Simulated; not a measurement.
Consider Te2Mo.

Input

```
crystal:
  lattice:
    - [3.5624185427, 0.0, 0.0]
    - [-1.7812092714, 3.0851449569, 0.0]
    - [0.0, 0.0, 31.56326574]
  atoms:
    - { symbol: Te, position: [0.0, 0.0, 0.05676208] }
    - { symbol: Te, position: [0.3333333333, 0.6666666667, 0.28898622] }
    - { symbol: Te, position: [0.3333333333, 0.6666666667, 0.82440425] }
    - { symbol: Te, position: [0.3333333333, 0.6666666667, 0.17559575] }
    - { symbol: Te, position: [0.3333333333, 0.6666666667, 0.71101378] }
    - { symbol: Te, position: [0.0, 0.0, 0.94323792] }
    - { symbol: Mo, position: [0.3333333333, 0.6666666667, 0.0] }
    - { symbol: Mo, position: [0.0, 0.0, 0.23230601] }
    - { symbol: Mo, position: [0.0, 0.0, 0.76769399] }
hamiltonian:
  xc: pbesol
  pseudopotentials: { kind: paw }
  dispersion: d4
kpoints:
  mp_grid: { grid: [9, 9, 1] }
scf:
  occupations: { method: fermi_dirac, width: 0.05 }
output:
  forces: true
  stress: true
  eigenvalues: true
  write_density: true
  write_potential: true
  elf: true
  volumetric_format: npy
relax:
  f_tol: 0.01
  max_steps: 40
  cell: { stress_tol: 0.05 }
```

Launched as:

```sh
dft run input.yaml --threads 4 --pin off --max-ram 11264MiB --backend cpu --events-out ev --progress --plain --runs-dir out
```

Below, planes, directions and counts refer to the conventional cell (a = 3.46 Å, b = 3.46 Å, c = 30.00 Å, α = 90.00°, β = 90.00°, γ = 120.00°).

The fields are those of the run's last geometry, not of the input's.

Space group P-6m2; a structure from a database of computed crystals, not necessarily the ambient phase.

All numbers below come from Kohn-Sham DFT of a periodic cell, PBEsol with D4, built-in PAW.

What will maps of the valence pseudo-density and electron localisation function show?

Te–Mo (2.70 Å): ρ at the midpoint is about 0.47 e/Å³; the ELF is about 0.55 at the midpoint.

Does the calculation give a band gap?

It is gapped, with a Kohn–Sham gap of 0.74 eV on the k-point mesh, an upper bound to the gap of this method.

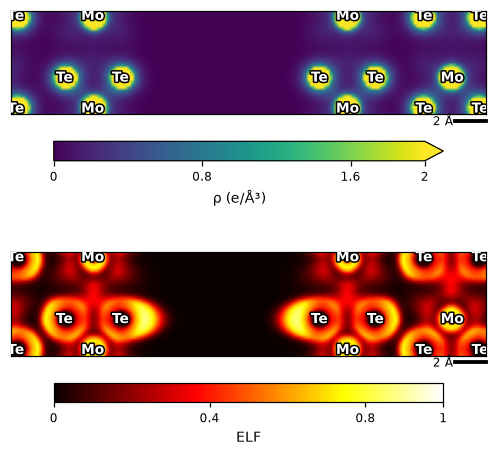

Computed valence pseudo-density and electron localisation function on the (110) plane of the conventional cell, in this order. 

In a PAW calculation such maps are meaningful between the atoms, not at the nuclei.

Timing: the PBEsol+D4 cell relaxation behind this (9 atoms in its input) needed 82 s of wall time on 4 threads of Arm Neoverse V2, with a peak memory of 1 GiB. The host was shared, so the time is rough. The program was a development build.
